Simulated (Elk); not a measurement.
# LiVS2: spin-resolved bands and density of states

Wanted: the exchange-split electronic structure of LiVS2.

Calculated with Elk 11.2.3 (patched build); PBE; all-electron APW+lo, Dirac cores, scalar-relativistic bands.

### Step 1. Starting point

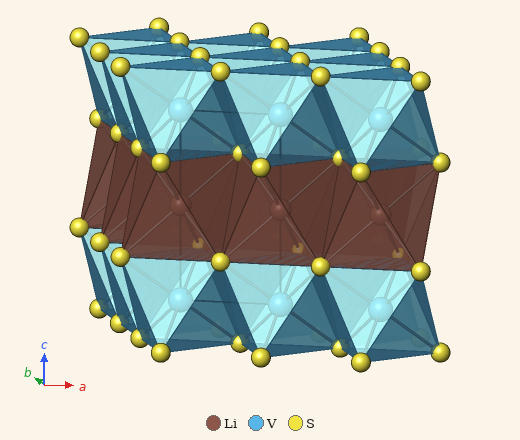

The starting structure, seen slightly off an axis (lithium brown, vanadium blue, sulfur yellow). 2×2×1 cells are drawn. Some periodic images of atoms are drawn too.

As a file:

```cif
data_structure
_symmetry_space_group_name_H-M 'P 1'
_symmetry_Int_Tables_number 1
_cell_length_a 3.3803
_cell_length_b 3.3803
_cell_length_c 6.1381
_cell_angle_alpha 90.000
_cell_angle_beta 90.000
_cell_angle_gamma 120.000
_cell_volume 60.74
loop_
_atom_site_label
_atom_site_type_symbol
_atom_site_fract_x
_atom_site_fract_y
_atom_site_fract_z
_atom_site_occupancy
Li1 Li 0.00000 0.00000 0.50000 1
V2 V 0.00000 0.00000 0.00000 1
S3 S 0.33333 0.66667 0.23500 1
S4 S 0.66667 0.33333 0.76500 1
```

### Step 2. Ground-state run

Bands and densities of states are read from a converged potential, so the magnetic state comes first.

This is the lowest of the starts that converged (ferro +).

Moments are seeded by fields in the spheres (the last three columns under atoms), set against the wanted direction and reduced each loop.

The input, elk.in:

```
tasks
  0

xctype
  20

rgkmax
  7.0

nempty
  14

swidth
  0.003

reducebf
  0.6

epsengy
  1e-05

maxscl
  100

lmaxi
  3

spinpol
  .true.

sppath
  './'

avec
  6.38784121907 0.00000000000 0.00000000000
  -3.19392060954 5.53203277103 0.00000000000
  0.00000000000 0.00000000000 11.59932792557

atoms
  3
  'Li.in'
  1
  0.0000000000 0.0000000000 0.5000000000   0.000000 0.000000 0.000000
  'V.in'
  1
  0.0000000000 0.0000000000 0.0000000000   0.000000 0.000000 -0.200000
  'S.in'
  2
  0.3333333333 0.6666666667 0.2350000000   0.000000 0.000000 0.000000
  0.6666666667 0.3333333333 0.7650000000   0.000000 0.000000 0.000000

ngridk
  6 6 6
```

On the command line:

```bash
$ OMP_NUM_THREADS=2 elk
```

Numbers of over 12 decimals in the logs are rounded to 6 here.

The log of the run:

```text
┌─────────────────────────┐
│ Elk code version 11.2.3 │
└─────────────────────────┘

All units are atomic (Hartree, Bohr, etc.)

┌─────────────────────────────────────────────────┐
│ Ground-state run starting from atomic densities │
└─────────────────────────────────────────────────┘

Lattice vectors :
   6.387841219       0.000000000       0.000000000
  -3.193920610       5.532032771       0.000000000
   0.000000000       0.000000000       11.59932793

Species : 1 (Li)
 parameters loaded from : Li.in
 name : lithium
 nuclear charge    :   -3.000000000
 electronic charge :    3.000000000
 atomic mass :    12652.66898
 muffin-tin radius :    1.800000000
 number of radial points in muffin-tin :    593
 inner part over the whole radius :   0.9806707936E-02
 number on inner part of muffin-tin    :    401
 approximate nuclear radius :   0.4000070961E-04
 number of mesh points to nuclear radius :    148
 atomic positions (lattice), magnetic fields (Cartesian) :
  1 :   0.00000000  0.00000000  0.00000000    0.00000000  0.00000000  0.00000000

Species : 2 (V)
 parameters loaded from : V.in
 name : vanadium
 nuclear charge    :   -23.00000000
 electronic charge :    23.00000000
 atomic mass :    92860.67382
 muffin-tin radius :    2.366627132
 number of radial points in muffin-tin :    993
 inner part over the whole radius :   0.9961420585E-02
 number on inner part of muffin-tin    :    699
 approximate nuclear radius :   0.6897515165E-04
 number of mesh points to nuclear radius :    327
 atomic positions (lattice), magnetic fields (Cartesian) :
  1 :   0.00000000  0.00000000  0.50000000    0.00000000  0.00000000 -0.20000000

Species : 3 (S)
 parameters loaded from : S.in
 name : sulphur
 nuclear charge    :   -16.00000000
 electronic charge :    16.00000000
 atomic mass :    58450.91931
 muffin-tin radius :    2.169408204
 number of radial points in muffin-tin :    793
 inner part over the whole radius :   0.9932438642E-02
 number on inner part of muffin-tin    :    554
 approximate nuclear radius :   0.6195814986E-04
 number of mesh points to nuclear radius :    251
 atomic positions (lattice), magnetic fields (Cartesian) :
  1 :   0.33333333 -0.33333333 -0.26500000    0.00000000  0.00000000  0.00000000
  2 :  -0.33333333  0.33333333  0.26500000    0.00000000  0.00000000  0.00000000

Total number of atoms per unit cell :    4
Total muffin-tin volume :    165.4874099
 ratio of muffin-tin to unit cell volume :   0.4037320952

Spin treatment :
 spin-polarised
 global magnetic field (Cartesian) :    0.000000000       0.000000000       0.000000000
 collinear magnetisation in z-direction

Number of Bravais lattice symmetries :   24
Number of crystal symmetries         :   12
Crystal has inversion symmetry
Real symmetric eigensolver will be used

k-point grid :      6     6     6
k-point offset :    0.000000000       0.000000000       0.000000000
k-point set is reduced with full crystal symmetry group
Total number of k-points :       34

Muffin-tin radius times maximum |G+k| :    7.000000000
 using average radius
Maximum |G+k| for APW functions       :    3.292009390
Maximum (1/2)|G+k|²                   :    5.418662913
Maximum |G| for potential and density :    12.00000000
Constant for pseudocharge density :    7
 order of it for each species :   14  14  14
 order of it for pair densities of each species (exact exchange by exxq0 0: 14) :    5  12  10
Radial integration step length :    1

G-vector grid sizes :     25    25    45
Number of G-vectors :    11973

Maximum angular momentum used for
 APW functions            :    8
 outer part of muffin-tin :    6
 inner part of muffin-tin :    3

Number of empty states         :     56
Total number of valence states :    142
Total number of core states    :     30

Third-order local-orbitals added for an l without core states : T
Total number of local-orbitals :     37

Exchange-correlation functional :     20     0     0
 Perdew-Burke-Ernzerhof, Phys. Rev. Lett. 77, 3865 (1996)
 gradient requirement :    1
 generalised gradient approximation (GGA)

Smearing type :    3
 Fermi-Dirac
Smearing width :   0.3000000000E-02
Effective electronic temperature (K) :    947.3250744

Mixing type :    3
 Broyden mixing, J. Phys. A: Math. Gen. 17, L317 (1984)

Kohn-Sham potential initialised from atomic data

┌──────────────────────────────┐
│ Self-consistent loop started │
└──────────────────────────────┘

┌─────────────────┐
│ Loop number : 1 │
└─────────────────┘

Energies :
 Fermi                       :     0.148195
 sum of occupied eigenvalues :     -1009.3473010686
 electron kinetic            :      1766.8986477517
 core electron kinetic       :      1651.4138124570
 Coulomb                     :     -3424.3594575479
 Coulomb potential           :     -2647.1333100194
 nuclear-nuclear             :     -262.30389499496
 electron-nuclear            :     -3683.9312414288
 Hartree                     :      521.87567887586
 Madelung                    :     -2100.7928025382
 xc potential                :     -129.05841741897
 xc effective B-field        :    -0.41768471278073E-01
 external B-field            :      0.000000
 exchange                    :     -96.168848456190
 correlation                 :     -2.372273
 electron entropic           :    -0.21417107406723E-02
 total energy                :     -1756.0040726938
 (external B-field energy excluded from total)

Density of states at Fermi energy :    71.10706684
 (states/Hartree/unit cell)

Estimated indirect band gap :   0.2948640732E-02
 from k-point 19 to k-point 3
Estimated direct band gap   :   0.4708721224E-02
 at k-point 10

Charges :
 core                        :    30.00000000
 valence                     :    28.00000000
 interstitial                :    5.410246017
 muffin-tins (core leakage)
  species : 1 (Li)
   atom 1                    :    2.143584652     (   0.000000000    )
  species : 2 (V)
   atom 1                    :    21.11974699     ( -0.2213275039E-06)
  species : 3 (S)
   atom 1                    :    14.66321117     (  0.8651827194E-04)
   atom 2                    :    14.66321117     (  0.8651827194E-04)
 total in muffin-tins        :    52.58975398
 total calculated charge     :    57.99903280
 total charge                :    58.00000000
 error                       :   0.9672016774E-03

Moments :
 interstitial                :   0.1665290453
 muffin-tins
  species : 1 (Li)
   atom 1                    :   0.1350132932E-02
  species : 2 (V)
   atom 1                    :    1.379716315
  species : 3 (S)
   atom 1                    :  -0.1190079515E-01
   atom 2                    :  -0.1190079515E-01
 total in muffin-tins        :    1.357264858
 total moment                :    1.523793903

[... earlier loops left out ...]

┌──────────────────┐
│ Loop number : 24 │
└──────────────────┘

Energies :
 Fermi                       :     0.237746
 sum of occupied eigenvalues :     -1003.3036245448
 electron kinetic            :      1768.7733190226
 core electron kinetic       :      1650.9870685078
 Coulomb                     :     -3425.4677782803
 Coulomb potential           :     -2644.3401933910
 nuclear-nuclear             :     -262.30389499496
 electron-nuclear            :     -3688.9306424258
 Hartree                     :      525.76675914046
 Madelung                    :     -2103.2976815848
 xc potential                :     -127.68674716585
 xc effective B-field        :    -0.50003059012661E-01
 external B-field            :      0.000000
 exchange                    :     -96.325626769204
 correlation                 :     -2.374329
 electron entropic           :    -0.27856429278838E-02
 total energy                :     -1755.3972003606
 (external B-field energy excluded from total)

Density of states at Fermi energy :    97.90968572
 (states/Hartree/unit cell)

Estimated indirect band gap :   0.5983379649E-03
 from k-point 12 to k-point 3
Estimated direct band gap   :   0.1620668539E-02
 at k-point 3

Charges :
 core                        :    30.00000000
 valence                     :    28.00000000
 interstitial                :    5.309666756
 muffin-tins (core leakage)
  species : 1 (Li)
   atom 1                    :    2.144196409     (   0.000000000    )
  species : 2 (V)
   atom 1                    :    21.48567233     ( -0.2213319252E-06)
  species : 3 (S)
   atom 1                    :    14.53023225     (  0.8691387909E-04)
   atom 2                    :    14.53023225     (  0.8691387909E-04)
 total in muffin-tins        :    52.69033324
 total calculated charge     :    57.99906043
 total charge                :    58.00000000
 error                       :   0.9395728841E-03

Moments :
 interstitial                :   0.1925684299
 muffin-tins
  species : 1 (Li)
   atom 1                    :   0.2085023374E-02
  species : 2 (V)
   atom 1                    :    1.483073854
  species : 3 (S)
   atom 1                    :  -0.1000807109E-01
   atom 2                    :  -0.1000807109E-01
 total in muffin-tins        :    1.465142736
 total moment                :    1.657711166

┌──────────────────────────────┐
│ Self-consistent loop stopped │
└──────────────────────────────┘

Wrote STATE.OUT
```

Run time: 3.5 min. Hardware: 2 threads of Arm Neoverse V2, shared host; peak memory 0.19 GiB.

Spin moment in the muffin-tin sphere by atom:

```
atom  spin moment in the muffin-tin sphere (μB)
 Li1                                       0.00
  V2                                       1.48
  S3                                      -0.01
  S4                                      -0.01
```

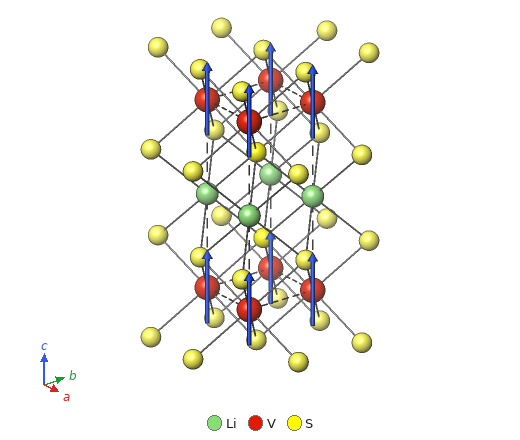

Spin moment in the muffin-tin sphere as arrows, the longest 1.48 μB. Up and down stand for the sign. Arrows give size and sign along the axis of quantisation, drawn up and down the page. Some periodic images of atoms are drawn too.

Numbers from this step:

```yaml
density_of_states_at_the_fermi_level: 3.598 states/eV/cell
moment_between_the_spheres: 0.1926 μB
magnetization: 1.658 μB
final_state: ferromagnetic
```

### Step 3. Bands and density of states

The potential is kept. Point names follow a standard table for this cell's lattice and can differ from other conventions. The density of states is interpolated from the levels on the mesh (so its value at the Fermi level can differ from the smeared one of the ground-state run), and the bands are solved anew along a path of special points.

Changes to elk.in since step 2:

```diff
@@ -1,3 +1,7 @@
 tasks
-  0
+  10
+  20
+  15
+  33
+  73
 
@@ -45,3 +49,3 @@
   1
-  0.0000000000 0.0000000000 0.0000000000   0.000000 0.000000 -0.200000
+  0.0000000000 0.0000000000 0.0000000000   0.000000 0.000000 -0.000200
   'S.in'
@@ -53 +57,22 @@
   6 6 6
+
+wplot
+  300 60 1
+  -0.35000 0.25000
+
+plot1d
+  7 84
+  0.00000000 0.00000000 0.00000000
+  0.50000000 0.00000000 0.00000000
+  0.33333333 0.33333333 0.00000000
+  0.00000000 0.00000000 0.00000000
+  0.00000000 0.00000000 0.50000000
+  0.50000000 0.00000000 0.50000000
+  0.33333333 0.33333333 0.50000000
+
+plot3d
+  0 0 0
+  1 0 0
+  0 1 0
+  0 0 1
+  17 17 31
```

On the command line:

```bash
$ OMP_NUM_THREADS=2 elk
```

The log of the run:

```text
┌─────────────────────────────────┐
│ Elk code version 11.2.3 started │
└─────────────────────────────────┘

Info(readinput): the functional depends on the density's gradient
 muffin-tin radial points multiplied by    2.00000
 (not where nrmtscf is given)

┌───────────────────┐
│ Current task : 10 │
└───────────────────┘
Info(checkmt): changed muffin-tin radius of species 2 (V) from   2.4000 to   2.3666
Info(checkmt): changed muffin-tin radius of species 3 (S) from   2.2000 to   2.1694

Info(findsymcrys): atomic basis shift (lattice) :
   0.000000000       0.000000000      0.5000000000
See GEOMETRY.OUT for new atomic positions

Info(writedos):
 Total density of states written to TDOS.OUT

 Partial density of states written to PDOS_Sss_Aaaaa.OUT
 for all species and atoms

 Spin-quantisation axis :    0.000000000       0.000000000       1.000000000

 Eigenvalues of a random matrix symmetrised with the site
 symmetries in the Yₗₘ basis written to ELMIREP.OUT for all
 species and atoms. Degenerate eigenvalues correspond to
 irreducible representations of each site symmetry group

 Interstitial density of states written to IDOS.OUT

 Fermi energy is at zero in plots

 DOS units are states/Hartree/unit cell

┌───────────────────┐
│ Current task : 20 │
└───────────────────┘

Info(bandstr):
 Band structure plot written to BAND.OUT

 Fermi energy is at zero in plot

 Vertex location lines written to BANDLINES.OUT

┌───────────────────┐
│ Current task : 15 │
└───────────────────┘

Info(writelsj):
 muffin-tin L, S and J expectation values written to LSJ.OUT

┌───────────────────┐
│ Current task : 33 │
└───────────────────┘

Info(rhoplot): 3D density plot written to RHO3D.OUT

┌───────────────────┐
│ Current task : 73 │
└───────────────────┘

Info(vecplot):
 3D magnetisation density written to MAG3D.OUT

┌──────────────────┐
│ Elk code stopped │
└──────────────────┘
```

The job ended after 71 s (2 threads; peak memory 0.29 GiB).

Electronic bands along the path, in eV, zero at the Fermi level; # counts the bands kept:

```
point  up #6  up #7  up #8  up #9  down #6  down #7  down #8  down #9
    Γ  -0.91  -0.84  -0.80  -0.80    -0.80     0.44     0.64     0.64
    M  -2.51  -1.29  -0.02   0.33    -2.46    -0.10     1.68     1.95
    K  -3.94  -0.26   0.15   0.15    -3.75     1.20     1.69     1.69
    Γ  -0.91  -0.84  -0.80  -0.80    -0.80     0.44     0.64     0.64
    A  -0.92  -0.87  -0.86  -0.26    -0.87     0.63     0.63     1.01
    L  -2.19  -1.64  -0.02   0.31    -2.14    -0.44     1.65     1.89
    H  -3.48  -0.27  -0.20  -0.20    -3.27     1.18     1.27     1.27
```

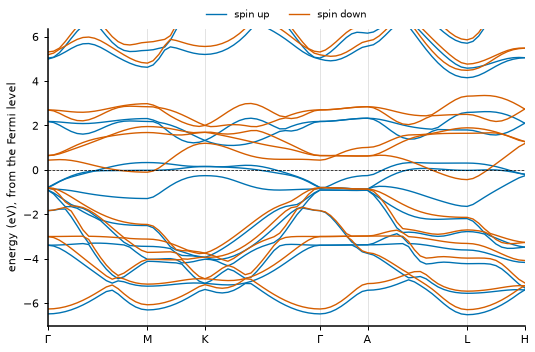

Electronic bands along the path; the two colours are the two spins.

The density of states has structure finer than the step of the table below, so its rows give means over 1 eV, whole bins alone (the curve runs from -9.52 to 6.75 eV). Peaks (eV: height): up -3.4: 2.70, -0.1: 5.08, 0.2: 4.05, 2.2: 2.79; down -3.0: 2.78, 1.5: 3.01, 1.7: 3.50, 2.2: 3.08; Li1 p up -4.2: 0.0293, -0.1: 0.0127, 1.5: 0.0222, 2.1: 0.0183; Li1 p down -4.0: 0.0279, -3.3: 0.0162, 2.2: 0.0251, 6.2: 0.0495; V2 d up -0.1: 3.79, 0.2: 3.27, 1.5: 1.58, 2.2: 1.67.

The density of states by energy, zero at the Fermi level; means over each step; 7 of 8 lines; values in states/eV/cell:

```
energy (eV)      up     down  Li1 p up  Li1 p down  V2 d up  V2 d down  S3 p up
         -8       0        0         0           0        0          0        0
         -7  4.2e-4        0    1.5e-6           0   2.8e-5          0   8.3e-5
         -6   0.844    0.522   0.00525     0.00372   0.0677     0.0278    0.169
         -5    1.17     1.29   0.00793     0.00872    0.112     0.0785    0.248
         -4    1.68     1.35    0.0147      0.0146    0.322      0.166    0.368
         -3    1.75     2.09    0.0100      0.0123    0.302      0.294    0.424
         -2   0.523    0.642   0.00254     0.00336    0.103     0.0418    0.128
         -1    1.01    0.101   0.00297      3.8e-4    0.669    0.00582   0.0596
          0    2.03    0.624   0.00381     0.00318     1.53      0.411    0.119
          1   0.301     1.32   0.00289     0.00428    0.184      0.962   0.0186
          2    1.69     2.00    0.0125      0.0103     1.01       1.48    0.153
          3  0.0125     1.06    9.3e-5     0.00657  0.00843      0.690   9.1e-4
          4  0.0361  0.00457   0.00159      1.9e-4  0.00108     1.5e-4   4.7e-4
          5   0.691    0.412    0.0291      0.0192   0.0344     0.0265   0.0159
          6    1.06     1.09    0.0424      0.0448   0.0459     0.0677   0.0376
```

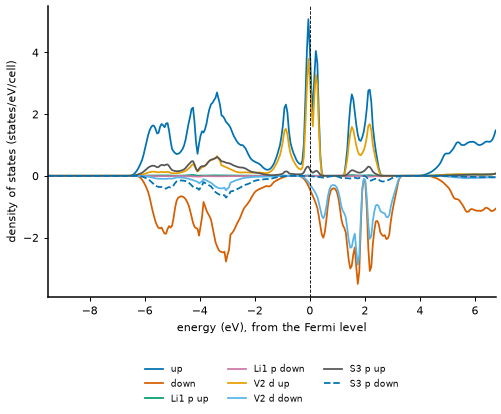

Density of states against energy. Down spins are drawn negative.

### Step 4. Summary of results

```yaml
state: ferromagnetic
largest_moment: 1.48 μB
```

What this shows: Right at the Fermi level (the table gives means over its steps) the density of states is 4.1 states/eV a cell for spin up and 0.43 for spin down. Within the window shown, the centres of the V2 d states of the two spins lie 1.3 eV apart, a rough measure of the splitting of the spins. The state is the lowest of the starts that converged; no opposed start was among them. These are Kohn–Sham levels without spin–orbit coupling. With a GGA and lmaxo under 10 this build's totals carry angular errors that reach some ten meV an atom in oxides, so smaller differences are in doubt.

[Logs and program files are shortened in this print: banners, set-up blocks, solver, clock and traceback lines can be left out without a mark of their own.]

[Logs are printed without paths, hosts, clocks, repeated set-up lines and the standing remarks that a program may print on its own settings, such as how far it seeks lower states.]

[Hosts, paths, dates, database ids (printed as entryN), source tags and the programs' standing remarks are cut or masked in the printed files.]

[Where a cell is said to come from a database of computed structures, the database is the Materials Project.]
